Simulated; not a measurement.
**AlGaHO (quartet): from a generated start to a stationary point**

Where does this start of AlGaHO (quartet) end when it is relaxed?

Method: UKS PBE0/def2-TZVP; program: unnamed code, Gaussian basis.

## (1) Where the work starts

4 atoms, charge 0, spin multiplicity 4.

Atoms are counted from 1 here; the program's logs count them from 0.

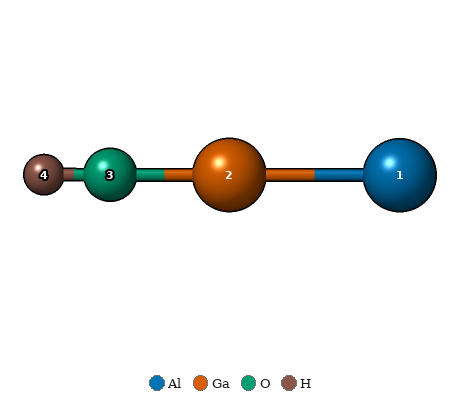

As it starts; aluminium blue, gallium orange, oxygen teal, hydrogen brown; atoms are numbered from 1 in the order of the file.

As a file:

```xyz
4
charge 0, multiplicity 4
Al    0.0000    0.0000   -2.9275
Ga    0.0000    0.0000   -0.4815
O     0.0000    0.0000    1.2285
H     0.0000    0.0000    2.1806
```

The start was built by rule and, where that kept it together, relaxed with GFN2-xTB. Sticks and bond lists go by distance. No spin-orbit coupling is included. 

## (2) Relaxation

in.yaml reads:

```yaml
crystal:
  periodic: [false, false, false]
  atoms:
    - {symbol: Al, position_ang: [0.000000, 0.000000, -2.927497]}
    - {symbol: Ga, position_ang: [0.000000, 0.000000, -0.481534]}
    - {symbol: O, position_ang: [0.000000, 0.000000, 1.228462]}
    - {symbol: H, position_ang: [0.000000, 0.000000, 2.180568]}
basis:
  gaussian: {orbitals: def2-TZVP}
magnetization: {spin_polarized: true, initial_magnetization: 3}
hamiltonian: {xc: pbe0}
relax: {f_tol: 0.004, max_steps: 80}
```

The run is started by

```
> dft run in.yaml --threads 1 --pin off --events-out ev --progress --plain --max-ram 2176MiB
```

Log:

```text
Functional definition: PBE0
  name "PBE0"
  cite "Adamo & Barone, J. Chem. Phys. 110, 6158 (1999) doi:10.1063/1.478522"
  cite "Perdew, Burke & Ernzerhof, Phys. Rev. Lett. 77, 3865 (1996) doi:10.1103/PhysRevLett.77.3865"
  parent pbe
  parameter a = 0.25
  parameter kappa = 0.804
  parameter beta = 0.06672455060314922
  exchange = (1 - a)*pbe_x(kappa = kappa, mu = beta*pi^2/3) + a*exact_x
  correlation = pbe_c(beta = beta)
887 factors; their error is unknown
mean field evaluation 1: about -61018.3626 eV, gradient 4.3e1 eV
mean field evaluation 2: about -60924.5194 eV, gradient 1.3e2 eV
mean field evaluation 4: about -61023.7300 eV, gradient 1.5e1 eV
mean field evaluation 8: about -61024.7425 eV, gradient 1.1e-1 eV
mean field evaluation 16: about -61024.9484 eV, gradient 3.9e-4 eV
mean field -61024.94843274 eV, -2242.6254907075 hartree, gradient 6.3e-5 eV, S^2 3.752807; 0 other end points of the search recorded, 0 dependent functions left out
the calculation of the forces begins
reference -61024.94846096 eV, -2242.6254917445 hartree; 28, 25 occupied and 94, 97 virtual orbitals, 887 factors
relax step   1: F+E_penalty+E_count = -61024.94843274 eV  Δ(F+E_penalty+E_count) = +0.000e0 eV  max|allowed force component| = 1.683e0 eV/Å  Δτ_max = 0.0000 Å  (33 SCF iters, accepted)
these checks for a lower state are left out or cut short: starts, cluster_reference, orbital_swaps, neighbouring_geometries, increment
887 factors; their error is unknown
mean field -61025.05251315 eV, -2242.6293155922 hartree, gradient 1.5e-5 eV, S^2 3.752393; 0 other end points of the search recorded, 0 dependent functions left out
the calculation of the forces begins
reference -61025.05254096 eV, -2242.6293166140 hartree; 28, 25 occupied and 94, 97 virtual orbitals, 887 factors
relax step   2: F+E_penalty+E_count = -61025.05251315 eV  Δ(F+E_penalty+E_count) = -1.041e-1 eV  max|allowed force component| = 2.568e-1 eV/Å  Δτ_max = 0.1208 Å  (36 SCF iters, accepted)
these checks for a lower state are left out or cut short: starts, cluster_reference, orbital_swaps, neighbouring_geometries, increment
887 factors; their error is unknown
mean field evaluation 32: about -61025.0543 eV, gradient 1.0e-3 eV
mean field -61025.05430644 eV, -2242.6293814943 hartree, gradient 1.7e-5 eV, S^2 3.752431; 0 other end points of the search recorded, 0 dependent functions left out
the calculation of the forces begins
reference -61025.05433427 eV, -2242.6293825169 hartree; 28, 25 occupied and 94, 97 virtual orbitals, 887 factors
relax step   3: F+E_penalty+E_count = -61025.05430644 eV  Δ(F+E_penalty+E_count) = -1.793e-3 eV  max|allowed force component| = 9.620e-2 eV/Å  Δτ_max = 0.0126 Å  (35 SCF iters, accepted)
these checks for a lower state are left out or cut short: starts, cluster_reference, orbital_swaps, neighbouring_geometries, increment
887 factors; their error is unknown
mean field -61025.05442528 eV, -2242.6293858614 hartree, gradient 8.6e-5 eV, S^2 3.752436; 0 other end points of the search recorded, 0 dependent functions left out
the calculation of the forces begins
reference -61025.05445310 eV, -2242.6293868839 hartree; 28, 25 occupied and 94, 97 virtual orbitals, 887 factors
relax step   4: F+E_penalty+E_count = -61025.05442528 eV  Δ(F+E_penalty+E_count) = -1.188e-4 eV  max|allowed force component| = 1.207e-2 eV/Å  Δτ_max = 0.0015 Å  (25 SCF iters, accepted)
these checks for a lower state are left out or cut short: starts, cluster_reference, orbital_swaps, neighbouring_geometries, increment
887 factors; their error is unknown
mean field -61025.05442721 eV, -2242.6293859323 hartree, gradient 2.0e-5 eV, S^2 3.752436; 0 other end points of the search recorded, 0 dependent functions left out
the calculation of the forces begins
reference -61025.05445503 eV, -2242.6293869547 hartree; 28, 25 occupied and 94, 97 virtual orbitals, 887 factors
relax step   5: F+E_penalty+E_count = -61025.05442721 eV  Δ(F+E_penalty+E_count) = -1.928e-6 eV  max|allowed force component| = 4.029e-4 eV/Å  Δτ_max = 0.0002 Å  (23 SCF iters, accepted)
887 factors; their error is unknown
mean field evaluation 64: about -61025.0544 eV, gradient 1.2e-5 eV
mean field -61025.05442721 eV, -2242.6293859323 hartree, gradient 2.0e-5 eV, S^2 3.752436; 1 other end points of the search recorded, 0 dependent functions left out
the calculation of the forces begins
reference -61025.05445503 eV, -2242.6293869547 hartree; 28, 25 occupied and 94, 97 virtual orbitals, 887 factors
Total energy: -61025.05445503 eV, -2242.6293869547 hartree
Atom 0 at    -0.000000    -0.000000    -2.820935 Å, force    -0.000000     0.000000    -0.000004 eV/Å
Atom 1 at     0.000000     0.000000    -0.524582 Å, force     0.000000    -0.000000    -0.000085 eV/Å
Atom 2 at    -0.000000    -0.000000     1.198844 Å, force    -0.000000     0.000000    -0.000315 eV/Å
Atom 3 at    -0.000000    -0.000000     2.146672 Å, force    -0.000000    -0.000000     0.000403 eV/Å
Dipole moment:     0.000000     0.000000     0.178201 e Å
```

It took 25 s on 1 thread of Intel Xeon 6975P-C, shared host; peak memory 0.32 GiB.

Along the way:

```csv
step,energy from step 1 (eV),largest force component (eV/Å)
1,0.0000,1.6827
2,-0.1041,0.2568
3,-0.1059,0.0962
4,-0.1060,0.0121
5,-0.1060,0.0004
```

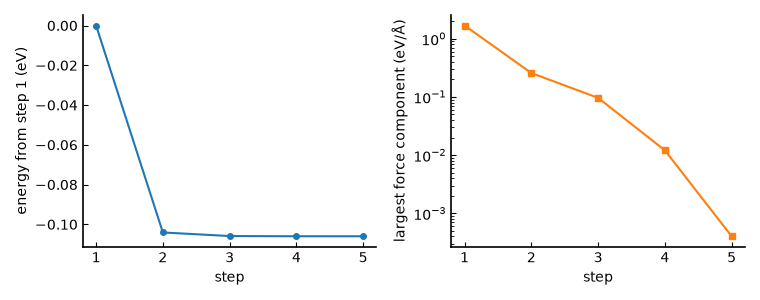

Energy and force, step by step.

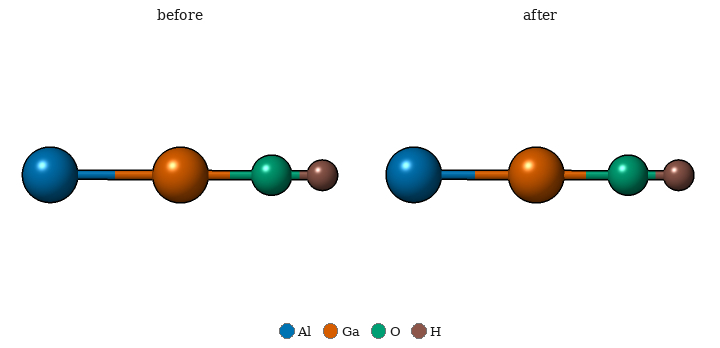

The geometry before (left) and after (right).

Close pairs (by a distance rule), those that changed most:

```
   bond  before (Å)  after (Å)  change (Å)
Al1–Ga2       2.446      2.296      -0.150
 Ga2–O3       1.710      1.723      +0.013
  O3–H4       0.952      0.948      -0.004
```

Mulliken charges at the end point, from the report:

```csv
atom,value (e)
Al1,0.01
Ga2,0.27
O3,-0.60
H4,0.33
```

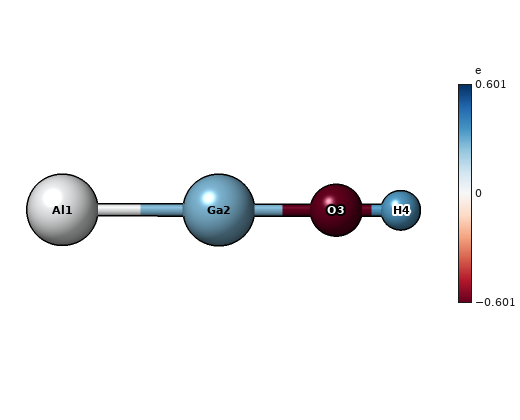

Mulliken charges at the end point, from the report, as colours on the atoms.

At the end: Bond lengths: Al1–Ga2 2.296 Å, Ga2–O3 1.723 Å, O3–H4 0.948 Å. Angles: Al1–Ga2–O3 180.0°, Ga2–O3–H4 180.0°.

## (3) Outcome

| quantity | value |
| --- | --- |
| steps | 5 |
| energy gained | 0.106 eV |
| shift from the start (rms) | 0.062 Å |
| total energy | -61025.0545 eV |
| dipole moment | 0.86 D |
| ⟨S²⟩ | 3.752 |

The bonds of the start are those of the end. Al1–Ga2 went from 2.446 to 2.296 Å. No vibrations were run, so this is a stationary point, not a proven minimum, and this spin need not be the ground state's.
